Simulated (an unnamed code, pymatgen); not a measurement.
# The cell of Ru by eight functionals, against the measured one

Ruthenium (space group P6₃/mmc, No. 194), with a = 2.706 Å and c = 4.282 Å, as measured (Zapiski Vserossijskogo Mineralogicheskogo Obshchestva 127, 41 (1998)). The cell and the atoms were relaxed at zero pressure with eight functionals in the unnamed code.

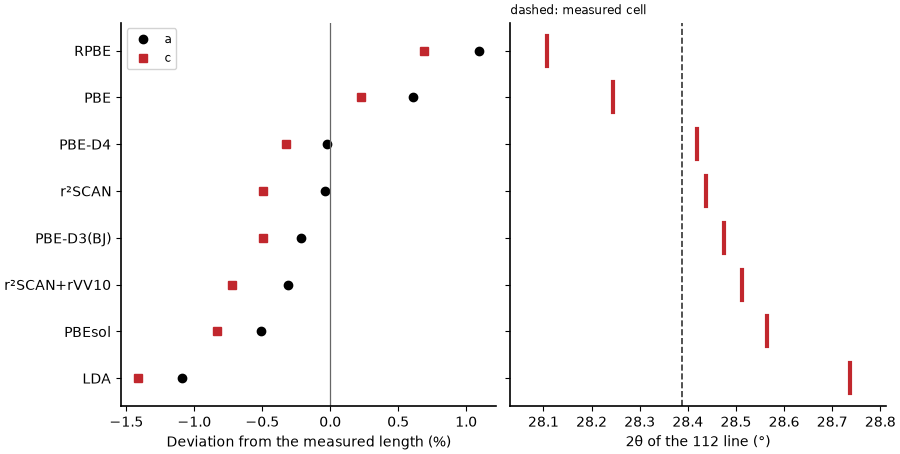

PBE-D4 comes closest to the measured volume (−0.4 %); LDA gives the smallest cell (−3.6 %) and RPBE the largest (+2.9 %). LDA, PBEsol and PBE follow in their usual order: LDA binds most strongly, PBE least. The dispersion correction in PBE-D3(BJ) makes the cell's volume 2.3 % smaller than with PBE alone. In a powder pattern that matters: with Ag Kα radiation (0.5609 Å) the (112) line stands at 28.39° for the measured cell and between 28.11° and 28.74° for the computed ones. The computed cells leave out thermal expansion and zero-point motion, which usually make a real cell slightly larger; the temperature of the measurement isn't recorded.

```
  functional  a (Å)  c (Å)  volume (%)
    measured  2.706  4.282            
         LDA  2.676  4.221        −3.6
      PBEsol  2.692  4.246        −1.8
r²SCAN+rVV10  2.697  4.251        −1.3
  PBE-D3(BJ)  2.700  4.261        −0.9
      r²SCAN  2.705  4.261        −0.6
      PBE-D4  2.705  4.268        −0.4
         PBE  2.722  4.292        +1.5
        RPBE  2.735  4.312        +2.9
```

Wall times of the underlying runs (Ru), all on 4 threads of Arm Neoverse V1, shared host:

| program | run | level | atoms | k-mesh | cutoff | wall time |
| --- | --- | --- | --- | --- | --- | --- |
| pymatgen | X-ray powder pattern | – | – | – | – | 2 s |
| unnamed code | cell relaxation | PBE | 2 | 14×14×8 | 420 eV | 4.3 s |
| unnamed code | cell relaxation | LDA | 2 | 14×14×8 | 420 eV | 3.8 s |
| unnamed code | cell relaxation | PBEsol | 2 | 14×14×8 | 420 eV | 4.6 s |
| unnamed code | cell relaxation | PBE-D3(BJ) | 2 | 14×14×8 | 420 eV | 3.8 s |
| unnamed code | cell relaxation | PBE-D4 | 2 | 14×14×8 | 420 eV | 4 s |
| unnamed code | cell relaxation | RPBE | 2 | 14×14×8 | 420 eV | 5.8 s |
| unnamed code | cell relaxation | r2SCAN | 2 | 14×14×8 | 500 eV | 8 s |
| unnamed code | cell relaxation | r2SCAN+rVV10 | 2 | 14×14×8 | 500 eV | 11 s |
